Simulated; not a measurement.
## Energy of NbPd₂ along an even scaling of the cell

System: NbPd₂ (Immm, 3 atoms in the cell).
Method: Kohn-Sham DFT of a periodic cell, PBEsol, all-electron LAPW, scalar-relativistic, no spin polarisation.

The 7 runs differ only in the geometry, by an even scaling of the cell at fixed fractional positions. The structure derives from a Materials Project entry.

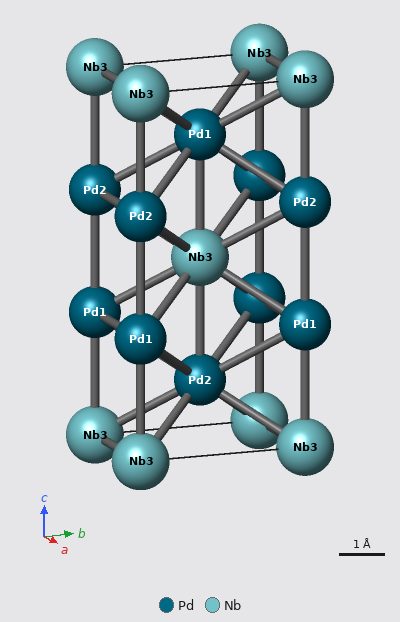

Figure 1. The structure of run 4 (ball-and-stick view of the cell 2 times as large as that of the calculation, set on its symmetry axes, seen slightly off an axis; atoms are numbered from 1 in the order of the input). An atom can appear more than once, as a periodic image.

## Input of run 4
```yaml
crystal:
  lattice:
    - [-1.417614195, 1.972290155, 4.22046575]
    - [1.417614195, -1.972290155, 4.22046575]
    - [1.417614195, 1.972290155, -4.22046575]
  atoms:
    - { symbol: Pd, position: [0.33342373, 0.33342373, 0.0] }
    - { symbol: Pd, position: [0.66657627, 0.66657627, 0.0] }
    - { symbol: Nb, position: [0.0, 0.0, 0.0] }
kpoints:
  mp_grid: { grid: [11, 11, 11] }
scf:
  occupations: { method: fermi_dirac, width: 0.05 }
hamiltonian:
  xc: pbesol
  pseudopotentials: { kind: all_electron, lapw: { basis_error: 0.001 } }
output:
  forces: true
  stress: true
  eigenvalues: true
```

Command:
```bash
dft run input.yaml --threads 2 --pin off --max-ram 8192MiB --backend cpu --events-out ev --progress --plain --runs-dir out
```

Run 6 differs from it as follows:
```diff
-    - [-1.417614195, 1.972290155, 4.22046575]
-    - [1.417614195, -1.972290155, 4.22046575]
-    - [1.417614195, 1.972290155, -4.22046575]
+    - [-1.4362691527, 1.9982443176, 4.2760045631]
+    - [1.4362691527, -1.9982443176, 4.2760045631]
+    - [1.4362691527, 1.9982443176, -4.2760045631]
```

## Results, with one run withheld

| run | volume per atom (Å³) | free energy per atom, from the lowest run given (meV) | pressure (GPa) |
| --- | --- | --- | --- |
| 1 | 14.790 | 9.51 | 7.48 |
| 2 | 15.104 | 0.00 | 2.31 |
| 3 | 15.419 | 0.05 | −2.27 |
| 4 | 15.734 | 8.57 | −6.33 |
| 5 | 16.048 | 24.61 | −9.92 |
| 6 | 16.363 | ? | ? |
| 7 | 16.678 | 75.84 | −15.92 |

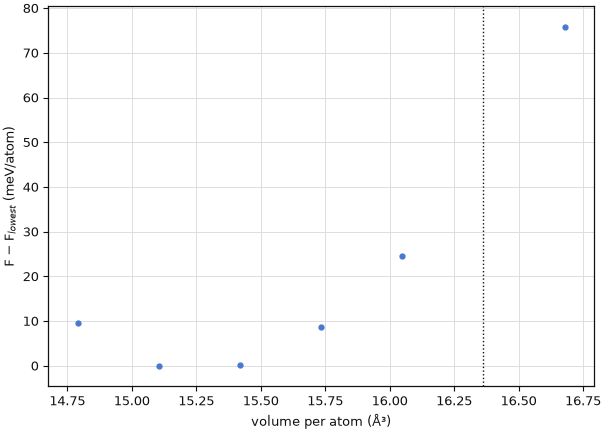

Figure 2. Free energy per atom of the runs given; the dotted line marks run 6.

Fit the runs given and predict run 6.

A cubic polynomial in V^(−2/3) (the Birch–Murnaghan form), fitted to the 6 runs given, misses them by at most 0.02 meV per atom. With x = V^(−2/3) − 0.16011 Å⁻², it reads F = 4.2453 − 4366.5 x + 8.8346e+05 x² + 2.6717e+06 x³ (meV per atom). At run 6 it gives 47.28 meV per atom, and the run itself gives 47.29. The slope of the fit gives a pressure −dF/dV of −13.09 GPa there, and the run prints −13.11 GPa. The fit has its minimum at 15.258 Å³ per atom, where V d²F/dV² gives 223 GPa. Cell shape and fractional positions are held, so this is the stiffness under even scaling; the relaxed bulk modulus wasn't computed.

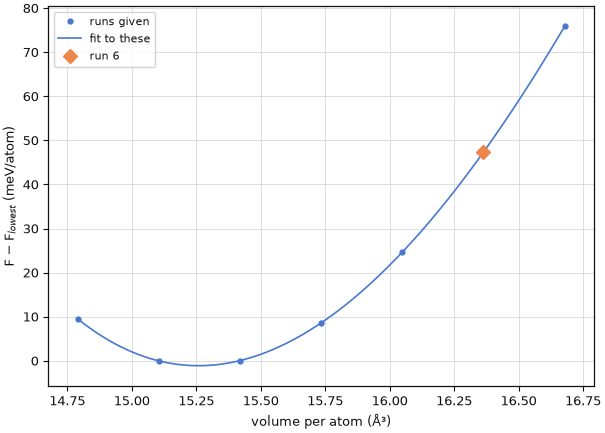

Figure 3. The fit and the withheld run.

## Output, shortened to warnings, some set-up lines, iterations and results (run 6)
```
Basis set: ecut = 247.4868515927392 eV, 421 PW (Γ), FFT grids on a1+a3, a2+a3, a3, exchange–correlation at level 2
Symmetry: 8 space group operations
k-points: 216 of 1331
Initial density: superposition of atomic densities (chi_scale 0.1, normalization cell, long waves kept (reshape's long-wave potential 0.00 eV rms))
[...]
SCF iter   1: F=—  HF=-378376.077482 eV  |F-HF|=—  |Δ(HF+E_count)|=         —  Δρ=8.82e-2  dr2=8.16e0  ethr=9.60e-3  ⟨swp⟩=2.0  Hψ=65882  notcnv=0
SCF iter   2: F=—  HF=-378379.232674 eV  |F-HF|=—  |Δ(HF+E_count)|=    3.16e0  Δρ=9.11e-2  dr2=1.02e1  ethr=9.60e-3  ⟨swp⟩=2.6  Hψ=30763  notcnv=0
SCF iter   3: F=—  HF=-378371.712801 eV  |F-HF|=—  |Δ(HF+E_count)|=    7.52e0  Δρ=3.54e-2  dr2=1.25e0  ethr=9.60e-3  ⟨swp⟩=2.0  Hψ=30308  notcnv=0
SCF iter   4: F=—  HF=-378371.681359 eV  |F-HF|=—  |Δ(HF+E_count)|=   3.14e-2  Δρ=4.10e-2  dr2=2.23e0  ethr=1.47e-3  ⟨swp⟩=2.8  Hψ=32358  notcnv=0
SCF iter   5: F=—  HF=-378371.319418 eV  |F-HF|=—  |Δ(HF+E_count)|=   3.62e-1  Δρ=2.34e-2  dr2=7.15e-1  ethr=1.47e-3  ⟨swp⟩=2.0  Hψ=29997  notcnv=0
SCF iter   6: F=—  HF=-378371.165372 eV  |F-HF|=—  |Δ(HF+E_count)|=         —  Δρ=8.69e-3  dr2=9.87e-2  ethr=8.41e-4  ⟨swp⟩=2.0  Hψ=31742  notcnv=0
SCF iter   7: F=—  HF=-378371.141315 eV  |F-HF|=—  |Δ(HF+E_count)|=   2.41e-2  Δρ=9.91e-4  dr2=6.13e-4  ethr=7.23e-7  ⟨swp⟩=2.0  Hψ=55414  notcnv=0
SCF iter   8: F=—  HF=-378371.141225 eV  |F-HF|=—  |Δ(HF+E_count)|=   9.01e-5  Δρ=3.37e-4  dr2=7.13e-5  ethr=7.21e-7  ⟨swp⟩=2.0  Hψ=32471  notcnv=0
SCF iter   9: F=—  HF=-378371.141223 eV  |F-HF|=—  |Δ(HF+E_count)|=   2.00e-6  Δρ=2.56e-4  dr2=6.87e-5  ethr=8.39e-8  ⟨swp⟩=2.0  Hψ=32471  notcnv=0
SCF iter  10: F=—  HF=-378371.141209 eV  |F-HF|=—  |Δ(HF+E_count)|=   1.44e-5  Δρ=5.27e-5  dr2=2.08e-6  ethr=8.08e-8  ⟨swp⟩=2.0  Hψ=32471  notcnv=0
SCF iter  11: F=—  HF=-378371.141208 eV  |F-HF|=—  |Δ(HF+E_count)|=   2.42e-7  Δρ=1.56e-5  dr2=1.76e-7  ethr=2.45e-9  ⟨swp⟩=2.0  Hψ=32471  notcnv=0
SCF iter  12: F=—  HF=-378371.141208 eV  |F-HF|=—  |Δ(HF+E_count)|=   5.61e-8  Δρ=1.11e-5  dr2=1.55e-7  ethr=2.07e-10  ⟨swp⟩=2.0  Hψ=32471  notcnv=0
SCF iter  13: F=-378371.141208 eV  HF=-378371.141208 eV  |F-HF|=4.56e-8  |Δ(HF+E_count)|=   9.66e-9  Δρ=5.64e-6  dr2=4.33e-8  ethr=1.83e-10  ⟨swp⟩=2.0  Hψ=32471  notcnv=0
SCF 1 converged in 13 iterations: F = -378371.141208 eV  dr2 = 4.33e-8
SCF converged after 13 iterations
Free energy (F): -378371.141208 eV
Harris-Foulkes:  -378371.141208 eV  (|F-HF|=4.56e-8)
Internal energy: -378371.123659 eV  (E = F + TS)
E sigma→0 (E₀):  -378371.132433 eV
Entropy (-TS):   -0.017550 eV (-5.850 meV/atom)
Fermi energy:    20.431951 eV
--- Per-component energies (eV) ---
  E_band       = -10066.539483
  E_kinetic    = 393894.689390
  E_xc         = -10890.996200
  E_electrostatic = -761374.816848  (all electrons and nuclei)
  E_smearing   = -0.017550  (= −TS)
  E_closure    = 0.000000  (closes the sum)
  E_atoms      = -378350.099930  (free atoms, spherical and without spin; not in F)
  Σ components = -378371.141208   (vs F -378371.141208, Δ=0.00e0)
  Basis errors (estimates in eV, not in F): energy 1.8e-4 per atom: plane waves 1.4e-4 (7.1e-5 summed), levels above the bands 9.0e-96, relativity 2.4e-8, radial functions 3.9e-5, core shells 1.4e-7; eigenvalues (radial functions only) 1.7e-6; not estimated: angular momenta, meshes, grids; target …
--- Forces (eV/Å), atoms counted from 1 ---
  atom   1  Pd     0.00000000     0.00000000     0.09946862
  atom   2  Pd     0.00000000     0.00000000    -0.09946862
  atom   3  Nb     0.00000000     0.00000000     0.00000000
  max |Σ_I F_I| component: 3.16e-30 eV/Å
--- Stress (GPa, compression-positive) ---
      -12.456485       0.000000       0.000000
        0.000000     -13.308491       0.000000
        0.000000       0.000000     -13.551331
  P = ⅓ Tr σ = -13.1054 GPa (-131.054 kbar)
```

Timing: 7 timed runs behind this (PBEsol single point; inputs of 3 atoms) took 87 to 91 s of wall time each (median 90 s), on 2 threads of Arm Neoverse V2. The hosts were shared with other jobs. The program was a development build.
